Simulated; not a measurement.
# RuB₂: phonon dispersion

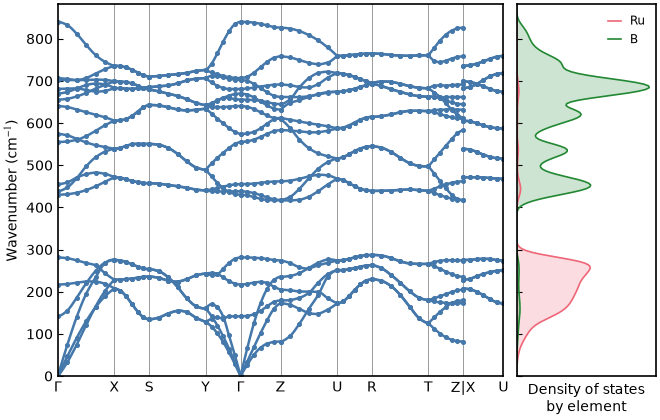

RuB₂ (space group Pmmn, No. 59), a = 2.851 Å, b = 4.625 Å and c = 4.024 Å. The plot shows phonons computed with PBEsol by density-functional perturbation theory on 4 × 3 × 3 wavevectors (a plane-wave cutoff of 420 eV and 12 × 9 × 9 k-points), at the computed lattice constants. The density of states beside it is slightly smoothed. Dots mark the points of the path between which the lines are smooth curves.

Between 287 and 416 cm⁻¹ there are no modes; this gap parts the lower 6 branches from the upper 12. Under the gap Ru carries about 95 % of the kinetic energy, over it B carries nearly 100 %. The density of states peaks near 684 cm⁻¹; half of all modes lie below 524 cm⁻¹. The zero-point energy comes to 89 meV per atom.

Measured cost: 3.5 min on 1 × NVIDIA GB200 (shared by up to 2 runs) with 16 threads of Arm Neoverse V2, shared host (DFPT phonons and electron-phonon coupling, PBEsol, B2Ru, 6 atoms, k-mesh 12×9×9, cutoff 420 eV, q-mesh 4×3×3, dense mesh 20×12×12).
